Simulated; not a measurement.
# NaF: Seebeck coefficient of electrons by LDA and PBE

Villiaumite (NaF) (space group Fm3̄m, No. 225), a = 4.640 Å. The same cell, computed in Quantum ESPRESSO with LDA and PBE; rigid bands, constant relaxation time.

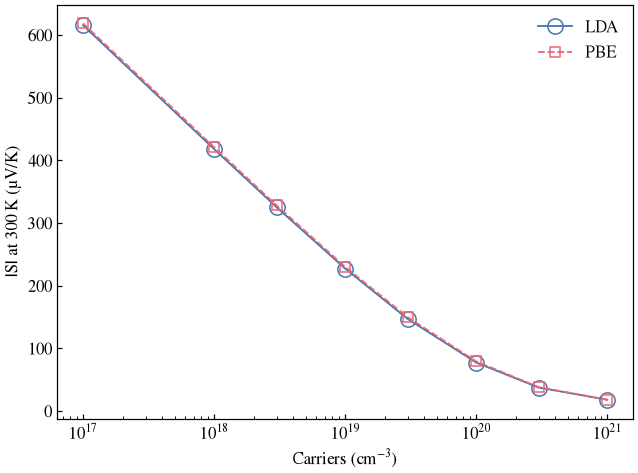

| functional | gap (eV) | |S| at 10²⁰ cm⁻³ (µV/K) |
| --- | --- | --- |
| LDA | 5.97 | 77 |
| PBE | 6.32 | 79 |

The gap ranges from 5.97 to 6.32 eV, but |S| of electrons at 10²⁰ cm⁻³ differs by only 2 µV/K: with one kind of carrier S depends on the shape of its own band edge, not on the gap. A crystal with so wide a gap can hardly be doped like this; the curves show what its bands alone would give.

Wall times in the study that this comes from, which may hold more runs than are used here (Quantum ESPRESSO's pw.x, NaF, 2 atoms, cutoff 88 Ry), all on 4 MPI ranks of Arm Neoverse V1, shared host:

| run | level | k-mesh | dense mesh | wall time |
| --- | --- | --- | --- | --- |
| SCF | LDA | 8×8×8 | – | 3.7 s |
| states at fixed density | LDA | 20×20×20 | 20×20×20 | 18 s |
| bands at fixed density | LDA | – | – | 8.9 s |
| SCF | PBE | 8×8×8 | – | 4.2 s |
| states at fixed density | PBE | 20×20×20 | 20×20×20 | 18 s |
| bands at fixed density | PBE | – | – | 8.8 s |

Each time is that of one step. Some steps read the files of earlier runs, which need not all be listed here.

[This study's Quantum ESPRESSO runs used version 7.5.]
